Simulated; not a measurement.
## Energy of WS$_{2}$ along a shift of atoms along one path

System: WS$_{2}$ (Cc, 6 atoms in the cell).
Method: DFT PBEsol, scalar-relativistic, plane waves, PAW, no spin polarisation.

The 7 runs differ only in the geometry, by a shift of atoms along one path in a fixed cell. The shift s is measured from run 4: W1 moves along the Cartesian direction (−1.00, 0.00, 0.00), and W2, S3, S4, S5 and S6 with it in fixed proportion. The structure derives from an entry of the Crystallography Open Database.

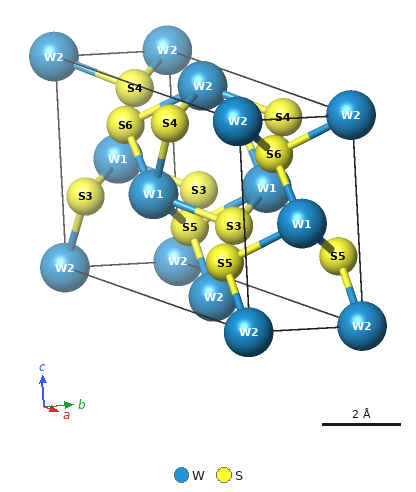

Figure 1. The structure of run 4 (ball-and-stick view of the cell 2 times as large as that of the calculation, set on its symmetry axes, seen slightly off an axis; atoms are numbered from 1 in the order of the input).

### Input of run 4
```yaml
crystal:
  lattice:
    - [-3.1476068045, 0.0, 0.0]
    - [0.0, 5.4518149077, 0.0]
    - [1.5738034023, -0.9086358179, -6.3704647422]
  atoms:
    - { symbol: W, position: [0.5105383212, 0.5003357568, 0.002014541] }
    - { symbol: W, position: [-0.0085237802, 0.0003357568, 0.002014541] }
    - { symbol: S, position: [0.8869727617, 0.6260184843, 0.7561109058] }
    - { symbol: S, position: [0.3691381441, 0.1260184843, 0.7561109058] }
    - { symbol: S, position: [0.1329780345, 0.7079957589, 0.2479745532] }
    - { symbol: S, position: [0.6149965187, 0.2079957589, 0.2479745532] }
basis:
  ecutwfc: 420
kpoints:
  mp_grid: { grid: [10, 6, 10] }
hamiltonian:
  xc: pbesol
scf:
  occupations: { method: gaussian, width: 0.05 }
output:
  forces: true
  stress: true
  eigenvalues: true
```

Command:
```bash
dft run input.yaml --threads 2 --pin off --max-ram 5120MiB --backend cpu --events-out ev --progress --plain --runs-dir out
```

Run 5 differs from it as follows:
```diff
-    - { symbol: W, position: [0.5105383212, 0.5003357568, 0.002014541] }
-    - { symbol: W, position: [-0.0085237802, 0.0003357568, 0.002014541] }
-    - { symbol: S, position: [0.8869727617, 0.6260184843, 0.7561109058] }
-    - { symbol: S, position: [0.3691381441, 0.1260184843, 0.7561109058] }
-    - { symbol: S, position: [0.1329780345, 0.7079957589, 0.2479745532] }
-    - { symbol: S, position: [0.6149965187, 0.2079957589, 0.2479745532] }
+    - { symbol: W, position: [0.5153038465, 0.5003357568, 0.002014541] }
+    - { symbol: W, position: [-0.0132893055, 0.0003357568, 0.002014541] }
+    - { symbol: S, position: [0.8914314161, 0.6260184843, 0.7561109058] }
+    - { symbol: S, position: [0.3646794897, 0.1260184843, 0.7561109058] }
+    - { symbol: S, position: [0.1374734135, 0.7079957589, 0.2479745532] }
+    - { symbol: S, position: [0.6105011397, 0.2079957589, 0.2479745532] }
```

### Results, with one run withheld

```csv
run,shift s of W1 (Å),"free energy per atom, from the lowest run given (meV)",pressure (GPa),gap on the mesh (eV),force along the path (eV/Å)
1,−0.1500,35.02,0.05,1.02,3.545
2,−0.0900,8.36,0.00,1.13,1.782
3,−0.0150,0.00,−0.01,1.16,−0.446
4,0.0000,1.67,−0.01,1.16,−0.892
5,0.0150,?,?,?,?
6,0.0450,13.37,0.01,1.11,−2.226
7,0.0750,26.70,0.03,1.05,−3.108
```

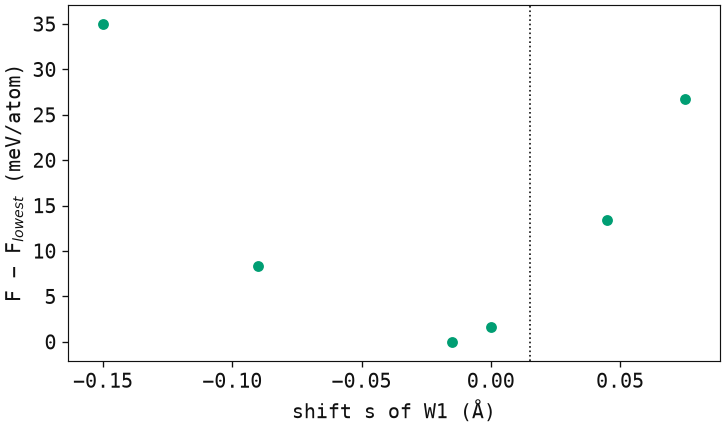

Figure 2. Free energy per atom of the runs given; the dotted line marks run 5.

Fit the runs given and predict run 5.

A cubic polynomial in the coordinate, fitted to the 6 runs given, misses them by at most 0.02 meV per atom. With x = s + 0.0225, it reads F = −0.4077 + 36.956 x + 2471.6 x² + 17.856 x³ (meV per atom). At run 5 it gives 4.45 meV per atom, and the run itself gives 4.46. The slope of the fit gives a force −dF/ds of −1.334 eV/Å along the path (summed over the atoms that move), and the printed forces give −1.337 eV/Å. The fit has its minimum at s = −0.0300 Å. The gap on the mesh lies between 1.02 eV (run 1) and 1.16 eV (run 3); run 5 has 1.15 eV. These are gaps of this functional on this mesh, which can miss the band edges; they aren't the measured gap.

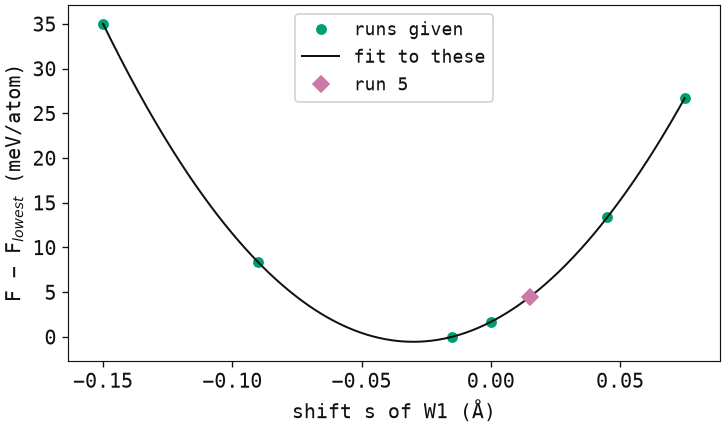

Figure 3. The fit and the withheld run.

### Output, shortened to warnings, some set-up lines, iterations and results (run 5)
```
Basis set: ecut = 420 eV, 2119 PW (Γ), exchange–correlation on 48×80×90 points (8 copies of the dense FFT grid, shifted against one another)
Symmetry: 2 space group operations
k-points: 172 of 600 (time reversal used)
Initial density: superposition of atomic densities (neutral atoms: chi_scale 0, normalization atom), corrected by the library's trained network
[...]
SCF iter   1: F=—  HF=-24058.140576 eV  |F-HF|=—  |Δ(HF+E_count)|=         —  Δρ=8.83e-3  dr2=1.59e-1  ethr=1.77e-3  ⟨swp⟩=6.4  Hψ=25902  notcnv=0
SCF iter   2: F=—  HF=-24058.120320 eV  |F-HF|=—  |Δ(HF+E_count)|=   2.03e-2  Δρ=3.21e-3  dr2=5.56e-3  ethr=3.07e-4  ⟨swp⟩=2.6  Hψ=8703  notcnv=0  defer=263
SCF iter   3: F=—  HF=-24058.121837 eV  |F-HF|=—  |Δ(HF+E_count)|=   1.52e-3  Δρ=1.80e-3  dr2=1.71e-3  ethr=1.07e-5  ⟨swp⟩=2.2  Hψ=7397  notcnv=0  defer=91
SCF iter   4: F=—  HF=-24058.122589 eV  |F-HF|=—  |Δ(HF+E_count)|=   7.52e-4  Δρ=7.75e-4  dr2=3.20e-4  ethr=3.29e-6  ⟨swp⟩=2.2  Hψ=8298  notcnv=0  defer=91
SCF iter   5: F=—  HF=-24058.122770 eV  |F-HF|=—  |Δ(HF+E_count)|=   1.81e-4  Δρ=1.69e-4  dr2=1.90e-5  ethr=6.16e-7  ⟨swp⟩=2.1  Hψ=7713  notcnv=0  defer=91
SCF iter   6: F=—  HF=-24058.122844 eV  |F-HF|=—  |Δ(HF+E_count)|=   7.35e-5  Δρ=2.22e-5  dr2=7.36e-7  ethr=3.65e-8  ⟨swp⟩=2.1  Hψ=8381  notcnv=0  defer=91
SCF iter   7: F=-24058.122844 eV  HF=-24058.122844 eV  |F-HF|=2.35e-8  |Δ(HF+E_count)|=   3.99e-7  Δρ=4.60e-6  dr2=3.76e-8  ethr=1.92e-10  ⟨swp⟩=8.8  Hψ=26335  notcnv=0
SCF 1 converged in 7 iterations: F = -24058.122844 eV  dr2 = 3.76e-8
SCF converged after 7 iterations
Free energy (F): -24058.122844 eV
Harris-Foulkes:  -24058.122844 eV  (|F-HF|=2.35e-8)
Internal energy: -24058.122844 eV  (E = F + TS)
E sigma→0 (E₀):  -24058.122844 eV
Fermi energy:    11.631596 eV
--- Per-component energies (eV) ---
  E_band       = -401.008226
  E_kinetic    = 1333.905221
  E_local      = -3808.142895  (includes V_loc(G=0)·N_el)
  E_nonlocal   = 120.690448
  E_hartree    = 1528.746448
  E_xc         = -917.511726
  E_vxc        = -830.116166  (∫ρ·V_xc dr)
  E_paw        = -19209.061923  (= ΣΔE_a)
  E_vpaw       = -274.845481  (= ΣTr[D̂ρ^β])
  E_aug_tail   = -0.000132  (compensation charges beyond the density's cutoff)
  E_ewald      = -3107.439668
  E_core_change = 0.691382  (= ΣΔE_core)
  E_smearing   = -0.000000  (= −TS)
  E_closure    = 0.000000  (closes the sum)
  Σ components = -24058.122844   (vs F -24058.122844, Δ=0.00e0)
--- Forces (eV/Å), atoms counted from 1 ---
  atom   1  W      0.51107318    -0.00501469     0.00005353
  atom   2  W     -0.51107318    -0.00501469     0.00005353
  atom   3  S      0.08342312     0.00244315    -0.00658826
  atom   4  S     -0.08342312     0.00244315    -0.00658826
  atom   5  S      0.08412457     0.00257180     0.00651446
  atom   6  S     -0.08412457     0.00257180     0.00651446
  max |Σ_I F_I| component: 4.05e-5 eV/Å
--- Stress (GPa, compression-positive) ---
       -0.058998       0.000000      -0.000000
        0.000000       0.099617       0.000270
       -0.000000       0.000270      -0.049689
  P = ⅓ Tr σ = -0.0030 GPa (-0.030 kbar)
```

Notes: Spin–orbit coupling is left out, which matters for W.

Timing: 7 timed runs behind this (PBEsol single point; inputs of 6 atoms) needed 16 to 20 s of wall time each (median 20 s), on 2 threads of Intel Xeon 6975P-C (Granite Rapids). The hosts were shared, and the program was a development build.
